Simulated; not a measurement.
# ZnP₄ (charge −1): single-point calculation

System: ZnP₄ (20 atoms in the cell, total charge −1).
Method: DFT r2SCAN, scalar-relativistic, plane waves, PAW, no spin polarisation.

The structure derives from a Materials Project entry. Figures and captions count atoms from 1; the log counts them from 0 in places.

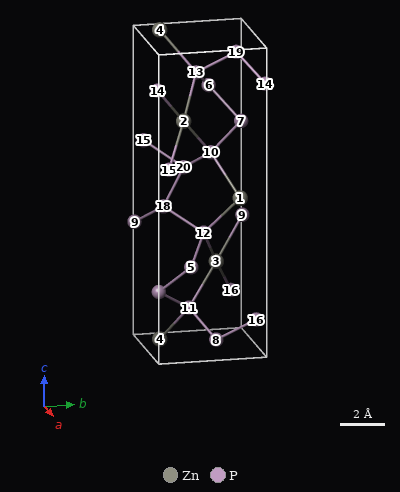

Fig. 1: The input geometry (ball-and-stick view of the cell of the calculation, seen slightly off an axis; atoms are numbered from 1 in the order of the input). Near neighbours in the crystal (not all of them lie inside the picture): Zn has 6 P at 2.54 to 2.79 Å; P has 3 P at 2.19 to 2.26 Å and 1 Zn at 2.79 Å; P has 2 P at 2.19 to 2.21 Å and 2 Zn at 2.54 to 2.56 Å.

**Results in brief**

- outcome: converged
- space group (tolerance 0.01 Å): P4₁2₁2 (92)
- electrons treated: 129
- free energy: −25443.6204 eV
- Fermi energy: 8.781 eV
- gap on the k-point mesh: none (metallic)
- pressure: −1.99 GPa
- largest force (length of the vector): 0.142 eV/Å
- hardware: 4 threads of Arm Neoverse N1, 98 GiB of memory available, shared host
- wall time: 4.3 min (CPU time 17 min)
- peak memory: 2.5 GiB

**Input file**
```yaml
crystal:
  lattice:
    - [5.045906, 0.0, 0.0]
    - [0.0, 5.045906, 0.0]
    - [0.0, 0.0, 14.633668]
  atoms:
    - { symbol: Zn, position: [0.80198, 0.80198, 0.5] }
    - { symbol: Zn, position: [0.69802, 0.30198, 0.75] }
    - { symbol: Zn, position: [0.30198, 0.69802, 0.25] }
    - { symbol: Zn, position: [0.19802, 0.19802, 0.0] }
    - { symbol: P, position: [0.923881, 0.319831, 0.299046] }
    - { symbol: P, position: [0.076119, 0.680169, 0.799046] }
    - { symbol: P, position: [0.319831, 0.923881, 0.700954] }
    - { symbol: P, position: [0.819831, 0.576119, 0.049046] }
    - { symbol: P, position: [0.098455, 0.987838, 0.374815] }
    - { symbol: P, position: [0.512162, 0.598455, 0.624815] }
    - { symbol: P, position: [0.487838, 0.401545, 0.124815] }
    - { symbol: P, position: [0.598455, 0.512162, 0.375185] }
    - { symbol: P, position: [0.401545, 0.487838, 0.875185] }
    - { symbol: P, position: [0.901545, 0.012162, 0.874815] }
    - { symbol: P, position: [0.987838, 0.098455, 0.625185] }
    - { symbol: P, position: [0.012162, 0.901545, 0.125185] }
    - { symbol: P, position: [0.680169, 0.076119, 0.200954] }
    - { symbol: P, position: [0.423881, 0.180169, 0.450954] }
    - { symbol: P, position: [0.576119, 0.819831, 0.950954] }
    - { symbol: P, position: [0.180169, 0.423881, 0.549046] }
total_charge: -1.0
basis:
  ecutwfc: 500
  fft_grid_basis: typed
kpoints:
  mp_grid: { grid: [8, 8, 4] }
hamiltonian:
  xc: r2scan
  pseudopotentials: { kind: paw }
scf:
  occupations: { method: gaussian, width: 0.05 }
output:
  forces: true
  stress: true
  eigenvalues: true
  bader: true
  write_density: true
  volumetric_format: npy
```

Run as:
```bash
dft run input.yaml --threads 4 --pin off --max-ram 8192MiB --backend cpu --events-out ev --progress --plain --runs-dir out
```

**What the program printed**
```
Engine: dft, aarch64-unknown-linux-gnu
Pseudopotentials: kind: paw
Pseudopotential: Zn, paw, valence charge 12, recommended cutoff 500 eV (meta_gga), Zn.paw
Pseudopotential: P, paw, valence charge 5, recommended cutoff 500 eV (meta_gga), P.paw
Functional definition: r2SCAN
  parameter k0 = 0.174
  parameter k1 = 0.065
  parameter a1 = 4.9479
  exchange = r2scan_x(k0 = k0, k1 = k1, a1 = a1)
  correlation = r2scan_c
Crystal: 20 atoms, lattice volume = 372.590 Å³
Basis set: ecut = 500 eV, 9449 PW (Γ), exchange–correlation on 160×160×432 points (64 copies of the dense FFT grid, shifted against one another)
Bands: 85, of which v1, the nominal top of the filled ones, is band 65 counted from 1 (64 counted from 0)
Symmetry: 8 space group operations
Space group: P41212 (ITA 92), of the structure as read, at distance tolerance 7.2e-5 Å
k-points: 45 of 256 (time reversal used)
Non-local potential: Zn, projectors of the file, l = 0: 2, l = 1: 2, l = 2: 3, l = 3: 1
Non-local potential: P, projectors of the file, l = 0: 2, l = 1: 2, l = 2: 2
PAW form: soft (Blöchl's): semilocal exchange-correlation on the pseudo side does not see the compensation charge
PAW frozen core: Zn, regenerated for the run's functional (the file was generated under x = pbe(κ = 0.804, μ = 0.2195149727645171), c = pbe(β = 0.06672455060314922))
PAW frozen core: P, regenerated for the run's functional (the file was generated under x = pbe(κ = 0.804, μ = 0.2195149727645171), c = pbe(β = 0.06672455060314922))
PAW one-centre angular grid: Zn, 590 points (default); XC on 261 of its mesh's 2673 points in the sphere
PAW one-centre angular grid: P, 302 points (default); XC on 160 Gauss nodes
Initial density: superposition of atomic densities (neutral atoms scaled as one to the charged cell's electrons: chi_scale 0, normalization atom), corrected by the library's trained network
Initial wavefunctions: pseudopotential atomic-orbital guess
Functional: x = r2scan, c = r2scan; τ floored in thin density (d = 2e-4 eV/Å³)
SCF iter   1: F=—  HF=-25443.626229 eV  |F-HF|=—  |Δ(HF+E_count)|=         —  Δρ=1.40e-2  dr2=7.21e-1  dr2_τ=1.37e-1  ethr=1.77e-3  ⟨swp⟩=9.1  Hψ=21543  notcnv=0  defer=74
preconditioner: auto → Kerker (q_TF=auto, 2.286 Å⁻¹)  [metal: Δε(μ)=0.008 eV  Ē_g=9.369 eV  σ=0.050 eV  W_gap=0.09  n_scr=74 (ndim 8)  ℏωp=21.8 eV  f_vac=0.000  D(μ)=6.78/eV (n_scr^D=48)]
SCF iter   2: F=—  HF=-25443.635095 eV  |F-HF|=—  |Δ(HF+E_count)|=   8.87e-3  Δρ=4.05e-3  dr2=1.03e-1  dr2_τ=1.32e-3  ethr=5.59e-4  ⟨swp⟩=2.2  Hψ=6921  notcnv=0  defer=633
SCF iter   3: F=—  HF=-25443.613975 eV  |F-HF|=—  |Δ(HF+E_count)|=   2.11e-2  Δρ=2.85e-3  dr2=6.20e-2  dr2_τ=2.46e-4  ethr=7.98e-5  ⟨swp⟩=2.0  Hψ=5733  notcnv=0  defer=633
SCF iter   4: F=—  HF=-25443.618486 eV  |F-HF|=—  |Δ(HF+E_count)|=   4.51e-3  Δρ=2.05e-3  dr2=8.14e-3  dr2_τ=6.30e-5  ethr=4.81e-5  ⟨swp⟩=2.0  Hψ=5658  notcnv=0  defer=633
SCF iter   5: F=—  HF=-25443.620357 eV  |F-HF|=—  |Δ(HF+E_count)|=   1.87e-3  Δρ=3.21e-4  dr2=5.62e-4  dr2_τ=3.84e-6  ethr=6.31e-6  ⟨swp⟩=2.5  Hψ=7065  notcnv=0  defer=631
SCF iter   6: F=—  HF=-25443.620389 eV  |F-HF|=—  |Δ(HF+E_count)|=   3.19e-5  Δρ=1.15e-4  dr2=4.02e-5  dr2_τ=6.29e-7  ethr=4.36e-7  ⟨swp⟩=2.2  Hψ=5982  notcnv=0  defer=631
SCF iter   7: F=—  HF=-25443.620420 eV  |F-HF|=—  |Δ(HF+E_count)|=   3.17e-5  Δρ=2.11e-5  dr2=1.44e-6  dr2_τ=4.18e-8  ethr=3.12e-8  ⟨swp⟩=2.8  Hψ=6986  notcnv=0  defer=631
SCF iter   8: F=—  HF=-25443.620421 eV  |F-HF|=—  |Δ(HF+E_count)|=   6.63e-7  Δρ=4.66e-6  dr2=1.28e-7  dr2_τ=1.48e-9  ethr=1.11e-9  ⟨swp⟩=2.0  Hψ=5673  notcnv=0  defer=631
SCF iter   9: F=-25443.620421 eV  HF=-25443.620421 eV  |F-HF|=7.02e-10  |Δ(HF+E_count)|=   1.25e-8  Δρ=8.35e-7  dr2=4.87e-9  dr2_τ=3.25e-10  ethr=7.75e-11  ⟨swp⟩=14.4  Hψ=22581  notcnv=0
SCF 1 converged in 9 iterations: F = -25443.620421 eV  dr2 = 4.87e-9
  greatest PAW one-centre occupation: 0.985 electrons in one spin orbital (limit 2), on the Zn atom at site 1 (counted from 0), in its partial waves of l = 2
SCF converged after 9 iterations
Free energy (F): -25443.620421 eV
Harris-Foulkes:  -25443.620421 eV  (|F-HF|=7.02e-10)
Internal energy: -25443.611745 eV  (E = F + TS)
E sigma→0 (E₀):  -25443.616083 eV
Entropy (-TS):   -0.008676 eV (-0.434 meV/atom)
Fermi energy:    8.781458 eV
--- Per-component energies (eV) ---
  E_band       = 121.685072
  E_kinetic    = 1656.335959
  E_local      = -9022.795991  (includes V_loc(G=0)·N_el)
  E_nonlocal   = 3007.652885
  E_hartree    = 3729.483702
  E_xc         = -1437.619610
  E_vxc        = -1267.576414  (∫ρ·V_xc dr)
  E_paw        = -16614.932280  (= ΣΔE_a)
  E_vpaw       = -1770.730792  (= ΣTr[D̂ρ^β])
  E_aug_tail   = -0.000205  (compensation charges beyond the density's cutoff)
  E_vtau       = 59.832690  (kinetic-family band-sum trace: ∫τ·v_τ [+ j·A + Jᵃ·Aᵃ] dr)
  E_ewald      = -6759.552255
  E_core_change = -2.183950  (= ΣΔE_core)
  E_smearing   = -0.008676  (= −TS)
  E_closure    = -0.000000  (closes the sum)
  E_deformation_potential = -12.991119  (in the stress; not in F)
  Σ components = -25443.620421   (vs F -25443.620421, Δ=0.00e0)
--- Forces (eV/Å), atoms counted from 1 ---
  atom   1  Zn    -0.00369592    -0.00369592    -0.00000000
  atom   2  Zn     0.00369592    -0.00369592     0.00000000
  atom   3  Zn    -0.00369592     0.00369592     0.00000000
  atom   4  Zn     0.00369592     0.00369592     0.00000000
  atom   5  P     -0.08192732     0.10622735    -0.04527239
  atom   6  P      0.08192732    -0.10622735    -0.04527239
  atom   7  P      0.10622735    -0.08192732     0.04527239
  atom   8  P      0.10622735     0.08192732    -0.04527239
  atom   9  P      0.06106079    -0.08649462     0.09226031
  atom  10  P      0.08649462     0.06106079     0.09226031
  atom  11  P     -0.08649462    -0.06106079     0.09226031
  atom  12  P      0.06106079     0.08649462    -0.09226031
  atom  13  P     -0.06106079    -0.08649462    -0.09226031
  atom  14  P     -0.06106079     0.08649462     0.09226031
  atom  15  P     -0.08649462     0.06106079    -0.09226031
  atom  16  P      0.08649462    -0.06106079    -0.09226031
  atom  17  P     -0.10622735     0.08192732     0.04527239
  atom  18  P     -0.08192732    -0.10622735     0.04527239
  atom  19  P      0.08192732     0.10622735     0.04527239
  atom  20  P     -0.10622735    -0.08192732    -0.04527239
  max |Σ_I F_I| component: 1.53e-16 eV/Å
--- Stress (GPa, compression-positive) ---
       -1.809324       0.000000       0.000000
        0.000000      -1.809324      -0.000000
        0.000000      -0.000000      -2.351829
  P = ⅓ Tr σ = -1.9902 GPa (-19.902 kbar)
--- Band table (eV; the first three rows and the last of 45) ---
  k-point 0: bands = ["-8.0820", "-7.5492", "-7.5492", "-6.2900", "-5.7563", "-3.9769", "-3.9769", "-3.9737", "-3.7301", "-3.7301", "-3.4483", "-2.6008", "-1.4448", "-0.5348", "-0.5348", "0.1593", "0.1636", "0.2169", "0.2461", "0.2461", "0.3323", "0.3323", "0.3423", "0.3501", "0.3501", "0.3756", "0.3992", "0.4461", "0.4527", "0.4552", "0.4552", "0.5273", "0.5297", "0.5297", "0.5585", "0.6996", "1.3069", "1.3376", "1.6558", "1.6558", "2.3681", "2.3681", "2.3801", "2.4633", "2.6841", "2.8347", "2.9408", "2.9408", "3.8291", "3.8291", "4.2187", "4.4104", "4.6135", "4.7370", "4.9949", "4.9949", "5.6818", "5.6866", "5.6866", "5.9775", "6.6335", "6.9580", "6.9580", "7.3390", "8.5655", "8.5770", "8.6901", "8.6901", "8.6914", "8.9133", "8.9133", "9.7899", "9.8263", "9.8263", "9.8613", "9.8792", "10.0286", "10.4956", "10.4956", "10.7038", "10.7135", "10.7808", "10.9004", "10.9004", "12.4347"]
  k-point 1: bands = ["-8.0481", "-7.7798", "-7.2592", "-6.5446", "-5.4660", "-4.4815", "-3.9563", "-3.8272", "-3.6281", "-3.4977", "-3.4715", "-2.7399", "-1.3364", "-0.8154", "-0.2791", "0.0763", "0.1771", "0.2121", "0.2523", "0.2832", "0.3116", "0.3327", "0.3550", "0.3589", "0.3725", "0.3777", "0.3961", "0.4454", "0.4502", "0.4548", "0.4586", "0.4944", "0.5354", "0.5360", "0.5545", "0.6539", "1.3633", "1.4200", "1.5698", "1.7102", "2.2003", "2.3085", "2.4147", "2.4188", "2.7125", "2.8387", "2.9444", "3.1117", "3.7027", "4.0621", "4.1024", "4.3929", "4.6215", "4.7746", "4.7967", "5.0767", "5.4961", "5.7102", "5.9895", "6.0925", "6.5742", "6.6148", "7.1933", "7.3189", "8.5241", "8.6033", "8.6305", "8.6773", "8.7001", "8.8540", "9.0960", "9.4789", "9.5227", "9.7128", "9.9640", "10.1187", "10.2450", "10.3379", "10.4708", "10.5117", "10.9564", "11.0203", "11.2287", "11.3492", "12.2311"]
  k-point 2: bands = ["-7.9469", "-7.9469", "-6.9175", "-6.9175", "-4.9888", "-4.9888", "-3.9056", "-3.9056", "-3.5359", "-3.5359", "-3.0712", "-3.0712", "-1.0957", "-1.0957", "-0.0716", "-0.0716", "0.1895", "0.1895", "0.2871", "0.2871", "0.3118", "0.3118", "0.3733", "0.3733", "0.3825", "0.3825", "0.4273", "0.4273", "0.4466", "0.4466", "0.4584", "0.4584", "0.5450", "0.5450", "0.5763", "0.5763", "1.4720", "1.4720", "1.6044", "1.6044", "2.1836", "2.1836", "2.3898", "2.3898", "2.7711", "2.7711", "3.1125", "3.1125", "3.8441", "3.8441", "4.2822", "4.2822", "4.6688", "4.6688", "4.8989", "4.8989", "5.6439", "5.6439", "6.1853", "6.1853", "6.4549", "6.4549", "7.2712", "7.2712", "8.5701", "8.5701", "8.6213", "8.6213", "8.7771", "8.7771", "9.3287", "9.3287", "9.4024", "9.4024", "10.0510", "10.0510", "10.3302", "10.3302", "10.5892", "10.5892", "11.2129", "11.2129", "11.7006", "11.7006", "11.8742"]
  k-point 44: bands = ["-6.8825", "-6.8825", "-6.8825", "-6.8825", "-5.3716", "-5.3716", "-5.3716", "-5.3716", "-2.9545", "-2.9545", "-2.9545", "-2.9545", "-1.5175", "-1.5175", "-1.5175", "-1.5175", "0.1300", "0.1300", "0.1300", "0.1300", "0.3530", "0.3530", "0.3530", "0.3530", "0.4194", "0.4194", "0.4194", "0.4194", "0.4530", "0.4530", "0.4530", "0.4530", "0.4713", "0.4713", "0.4713", "0.4713", "1.0577", "1.0577", "1.0577", "1.0577", "2.1295", "2.1295", "2.1295", "2.1295", "3.7732", "3.7732", "3.7732", "3.7732", "4.0627", "4.0627", "4.0627", "4.0627", "5.7394", "5.7394", "5.7394", "5.7394", "6.2484", "6.2484", "6.2484", "6.2484", "7.2418", "7.2418", "7.2418", "7.2418", "9.4723", "9.4723", "9.4723", "9.4723", "10.1436", "10.1436", "10.1436", "10.1436", "10.7098", "10.7098", "10.7098", "10.7098", "11.2889", "11.2889", "11.2889", "11.2889", "11.6844", "11.6844", "11.6844", "11.6844", "12.4429"]
--- Bader charges: 20 sites ---
  site symbol  charge [e]  shift [e]
     0     Zn      0.7401     0.0029
     1     Zn      0.7401     0.0029
     2     Zn      0.7401     0.0029
     3     Zn      0.7401     0.0029
     4      P     -0.1457     0.0025
     5      P     -0.1457     0.0025
     6      P     -0.1457     0.0025
     7      P     -0.1457     0.0025
     8      P     -0.3493     0.0010
     9      P     -0.3493     0.0010
    10      P     -0.3493     0.0010
    11      P     -0.3493     0.0010
    12      P     -0.3493     0.0010
    13      P     -0.3493     0.0010
    14      P     -0.3493     0.0010
    15      P     -0.3493     0.0010
    16      P     -0.1457     0.0025
    17      P     -0.1457     0.0025
    18      P     -0.1457     0.0025
    19      P     -0.1457     0.0025
  estimated error of the sums over rays = 5.2e-4 e
```

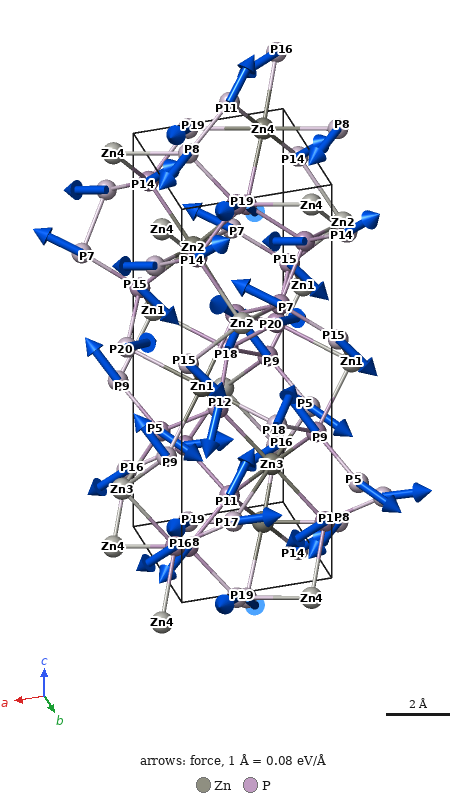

Fig. 2: Forces on the atoms as blue arrows (ball-and-stick view of the cell of the calculation, seen at an oblique angle; neighbours outside the cell are drawn fainter; atoms are numbered from 1 in the order of the input); the smallest are left out. The largest act on all 16 P atoms (0.14 eV/Å). The geometry is not a stationary point of this energy.

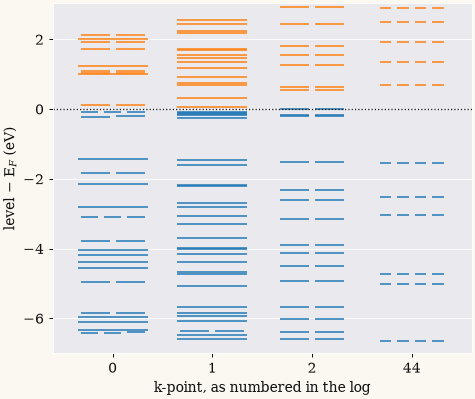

Fig. 3: Kohn–Sham levels near the Fermi level (dotted) at the few k-points that the log prints; levels within 0.02 eV of each other stand side by side. The system is metallic on the full mesh.
